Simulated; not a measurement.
**Be: single-point calculation**

Be (P2₁2₁2, 4 atoms in the cell), computed with DFT PBE, scalar-relativistic, plane waves, PAW, no spin polarisation.

The structure derives from an entry of the Crystallography Open Database. Figures and captions count atoms from 1; the log counts them from 0 in places.

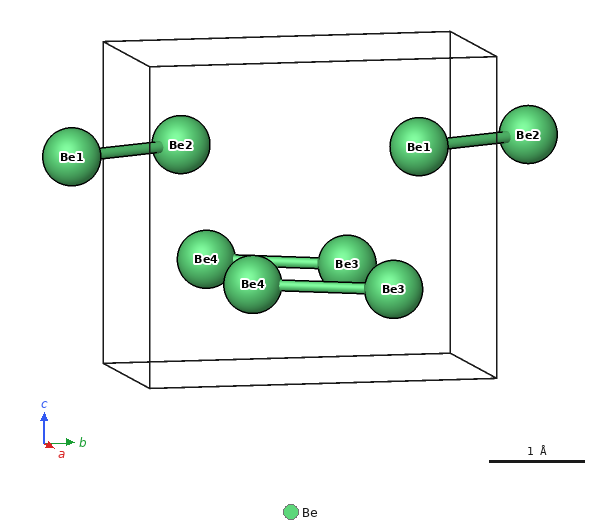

*The input geometry (ball-and-stick view of the cell of the calculation, seen slightly off an axis; atoms are numbered from 1 in the order of the input).*

Near neighbours in the crystal (not all of them lie inside the picture): Be has 1 Be at 1.54 Å.

## The input
```yaml
crystal:
  lattice:
    - [2.168, 0.0, 0.0]
    - [0.0, 3.755, 0.0]
    - [0.0, 0.0, 3.416]
  atoms:
    - { symbol: Be, position: [0.67, 0.82, 0.7] }
    - { symbol: Be, position: [0.33, 0.18, 0.7] }
    - { symbol: Be, position: [0.17, 0.68, 0.3] }
    - { symbol: Be, position: [0.83, 0.32, 0.3] }
basis:
  ecutwfc: 420
  fft_grid_basis: typed
kpoints:
  mp_grid: { grid: [16, 10, 10] }
hamiltonian:
  xc: pbe
scf:
  occupations: { method: gaussian, width: 0.05 }
output:
  forces: true
  stress: true
  eigenvalues: true
  bader: true
  write_density: true
  volumetric_format: npy
  elf: true
```

Machine: 2 threads of Arm Neoverse V2, 24 GiB of memory available, shared host.

Run as:
```bash
dft run input.yaml --threads 2 --pin off --max-ram 5120MiB --backend cpu --events-out ev --progress --plain --runs-dir out
```

## The program's output
```
Engine: dft, aarch64-unknown-linux-gnu
Pseudopotentials: kind: paw
Pseudopotential: Be, paw, valence charge 2, recommended cutoff 420 eV (normal), Be.paw
Functional definition: PBE
  parameter kappa = 0.804
  parameter beta = 0.06672455060314922
  exchange = pbe_x(kappa = kappa, mu = beta*pi^2/3)
  correlation = pbe_c(beta = beta)
Crystal: 4 atoms, lattice volume = 27.809 Å³
Basis set: ecut = 420 eV, 561 PW (Γ), exchange–correlation on 30×54×48 points (8 copies of the dense FFT grid, shifted against one another)
Bands: 8, of which v1, the nominal top of the filled ones, is band 4 counted from 1 (3 counted from 0)
Symmetry: 4 space group operations
Space group: P21212 (ITA 18), of the structure as read, at distance tolerance 3.0e-5 Å
k-points: 324 of 1600 (time reversal used)
Non-local potential: Be, projectors of the file, l = 0: 2, l = 1: 2, l = 2: 1
PAW form: soft (Blöchl's): semilocal exchange-correlation on the pseudo side does not see the compensation charge
PAW one-centre angular grid: Be, 110 points (default); XC on 64 Gauss nodes
Initial density: superposition of atomic densities (neutral atoms: chi_scale 0, normalization atom), corrected by the library's trained network
Initial wavefunctions: pseudopotential atomic-orbital guess
Functional: x = pbe(κ = 0.804, μ = 0.2195149727645171), c = pbe(β = 0.06672455060314922)
SCF iter   1: F=—  HF=-365.763144 eV  |F-HF|=—  |Δ(HF+E_count)|=         —  Δρ=5.14e-3  dr2=4.90e-3  ethr=1.77e-3  ⟨swp⟩=5.5  Hψ=20700  notcnv=0
preconditioner: auto → none  [metal: Δε(μ)=0.019 eV  Ē_g=9.843 eV  σ=0.050 eV  W_gap=0.20  n_scr=4 (ndim 8)  ℏωp=19.9 eV  f_vac=0.000  D(μ)=0.66/eV (n_scr^D=4)  sad-step TF]
SCF iter   2: F=—  HF=-365.762454 eV  |F-HF|=—  |Δ(HF+E_count)|=   6.90e-4  Δρ=3.10e-3  dr2=1.76e-3  ethr=6.13e-5  ⟨swp⟩=1.0  Hψ=5184  notcnv=0
SCF iter   3: F=—  HF=-365.762010 eV  |F-HF|=—  |Δ(HF+E_count)|=   4.44e-4  Δρ=3.71e-4  dr2=6.30e-5  ethr=2.19e-5  ⟨swp⟩=1.0  Hψ=2587  notcnv=0
SCF iter   4: F=—  HF=-365.761996 eV  |F-HF|=—  |Δ(HF+E_count)|=   1.44e-5  Δρ=1.00e-4  dr2=2.46e-6  ethr=7.87e-7  ⟨swp⟩=2.2  Hψ=3636  notcnv=0
SCF iter   5: F=—  HF=-365.761992 eV  |F-HF|=—  |Δ(HF+E_count)|=   3.96e-6  Δρ=2.62e-5  dr2=3.08e-7  ethr=3.08e-8  ⟨swp⟩=2.1  Hψ=3787  notcnv=0
SCF iter   6: F=-365.761992 eV  HF=-365.761992 eV  |F-HF|=1.11e-8  |Δ(HF+E_count)|=   3.75e-7  Δρ=7.88e-6  dr2=1.98e-8  ethr=1.25e-9  ⟨swp⟩=4.6  Hψ=9961  notcnv=0
SCF 1 converged in 6 iterations: F = -365.761992 eV  dr2 = 1.98e-8
  greatest PAW one-centre occupation: 0.460 electrons in one spin orbital (limit 2), on the Be atom at site 3 (counted from 0), in its partial waves of l = 0
```

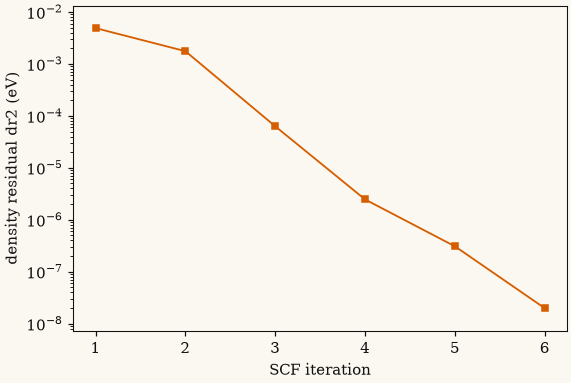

*Convergence of the self-consistent field: density residual dr2 against the SCF iteration.*

The residual falls at every step.

```
SCF converged after 6 iterations
Free energy (F): -365.761992 eV
Harris-Foulkes:  -365.761992 eV  (|F-HF|=1.11e-8)
Internal energy: -365.761177 eV  (E = F + TS)
E sigma→0 (E₀):  -365.761584 eV
Entropy (-TS):   -0.000815 eV (-0.204 meV/atom)
Fermi energy:    8.752564 eV
--- Per-component energies (eV) ---
  E_band       = 29.942606
  E_kinetic    = 97.851274
  E_local      = -5.612373  (includes V_loc(G=0)·N_el)
  E_nonlocal   = 23.934112
  E_hartree    = 4.617312
  E_xc         = -83.061310
  E_vxc        = -88.143130  (∫ρ·V_xc dr)
  E_paw        = -240.071635  (= ΣΔE_a)
  E_vpaw       = -7.321448  (= ΣTr[D̂ρ^β])
  E_aug_tail   = -0.000003  (compensation charges beyond the density's cutoff)
  E_ewald      = -163.418554
  E_smearing   = -0.000815  (= −TS)
  E_closure    = 0.000000  (closes the sum)
  Σ components = -365.761992   (vs F -365.761992, Δ=0.00e0)
--- Forces (eV/Å), atoms counted from 1 ---
  atom   1  Be     3.94245163    -5.68756122     3.18061090
  atom   2  Be    -3.94245163     5.68756122     3.18061090
  atom   3  Be     3.94245163     5.68756122    -3.18061090
  atom   4  Be    -3.94245163    -5.68756122    -3.18061090
  max |Σ_I F_I| component: 4.44e-16 eV/Å
--- Stress (GPa, compression-positive) ---
       61.383003       0.000000      -0.000000
        0.000000      93.620279      -0.000000
       -0.000000      -0.000000      33.609135
  P = ⅓ Tr σ = 62.8708 GPa (628.708 kbar)
--- Band table (eV; the first three rows and the last of 324) ---
  k-point 0: bands = ["-2.6621", "3.1626", "4.6750", "7.2178", "10.1048", "13.3138", "13.3501", "17.5314"]
  k-point 1: bands = ["-2.5759", "3.2616", "4.1461", "7.2818", "10.5800", "12.8250", "12.8849", "18.5193"]
  k-point 2: bands = ["-2.3187", "3.0316", "3.5532", "7.4719", "10.3466", "11.9722", "13.3370", "19.5700"]
  k-point 323: bands = ["4.3760", "4.3760", "5.0420", "5.0420", "11.3246", "11.3246", "11.6376", "11.6376"]
--- Bader charges: 4 sites ---
  site symbol  charge [e]  shift [e] shared [e]
     0     Be      0.0946     0.0013     0.0000
     1     Be      0.0946     0.0013     0.0000
     2     Be      0.0939     0.0013     0.0000
     3     Be      0.0939     0.0013     0.0000
  maxima off the nuclei: 2, with 0.3770 electrons
  on the straight line to a nucleus their density falls by 2.6e-3 of itself; PAW files or a low cutoff
  can make one that falls by little (a run on other files and one at a higher cutoff tell): if they did, read the shared
  charge, to which what the maxima have on the atom's side is counted
  estimated error of the sums over rays = 6.5e-4 e
```

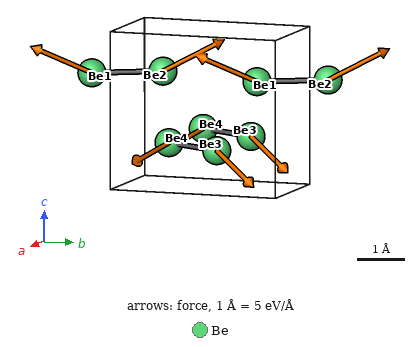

*Forces on the atoms as orange arrows (ball-and-stick view of the cell of the calculation, seen slightly off an axis; atoms are numbered from 1 in the order of the input).*

The largest act on all 4 Be atoms (7.62 eV/Å). The geometry is not a stationary point of this energy.

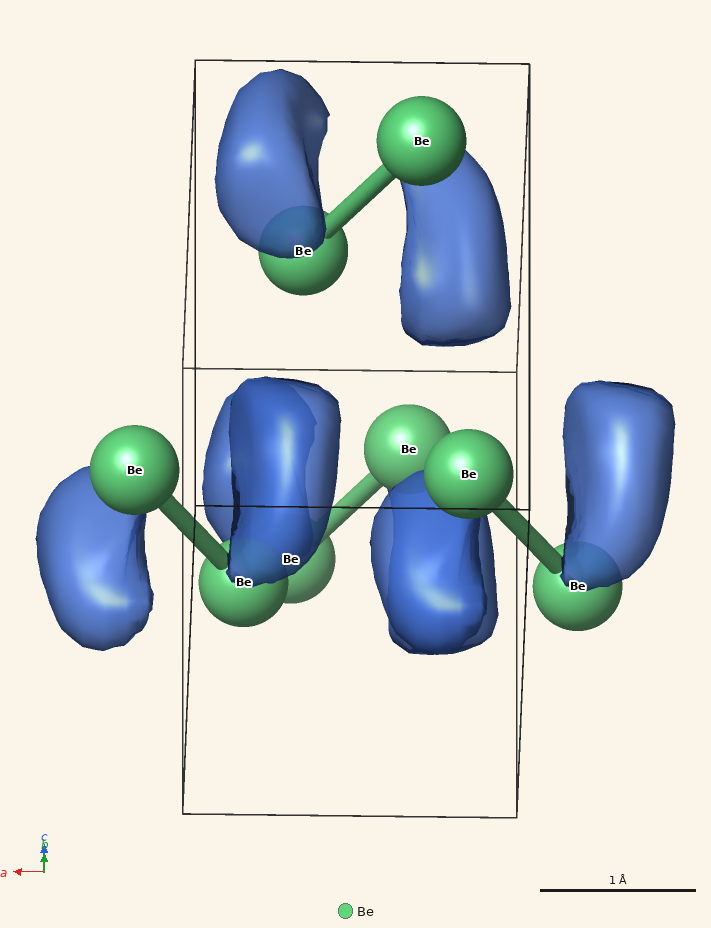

*Isosurface of the electron localisation function at 0.75 (blue), seen at an oblique angle. Only the valence region is drawn (cores and ρ < 0.01 e/Å³ removed). Sticks mark near contacts. The outline is the cell set on symmetry axes.*

Profiles from the grid: Be–Be (1.54 Å): the ELF peaks at about 0.60 between the atoms. Core electrons are frozen (PAW), so the fields are smoothed inside the atomic spheres.

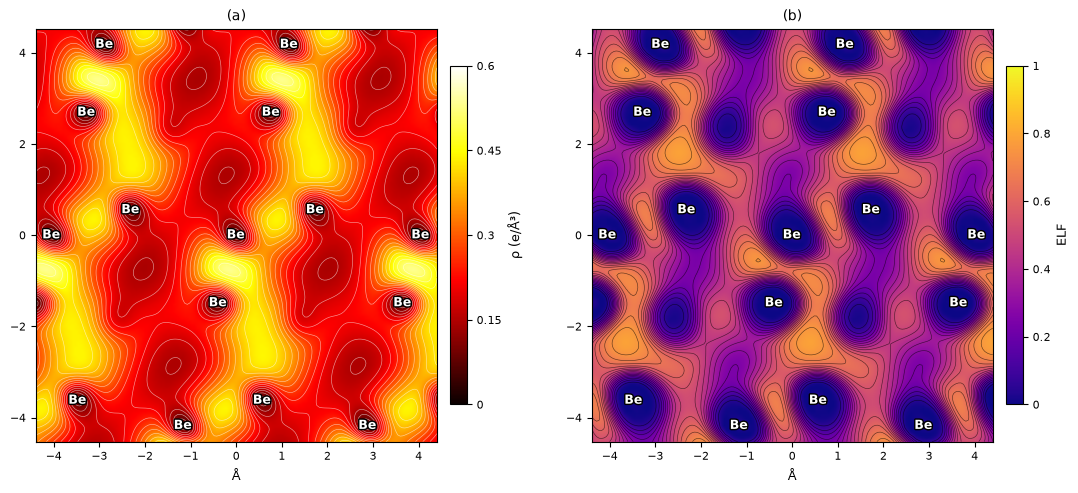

*(a) valence pseudo-density; (b) ELF on the (111) plane of the conventional cell.*

The section cuts through Be sites. Be–Be (1.54 Å): ρ is about 0.53 e/Å³ halfway, a local maximum along the line; the ELF peaks at about 0.60 between the atoms. Away from the nuclei the density in this plane falls to 0.14 e/Å³ at its lowest.

## Summary

| quantity | value |
| --- | --- |
| outcome | converged |
| space group (tolerance 0.01 Å) | P2₁2₁2 (18) |
| electrons treated | 8 |
| free energy | −365.7620 eV |
| Fermi energy | 8.753 eV |
| gap on the k-point mesh | none (metallic) |
| pressure | 62.87 GPa |
| largest force (length of the vector) | 7.616 eV/Å |
| wall time | 1.8 min (CPU time 3.6 min) |
| peak memory | 0.38 GiB |
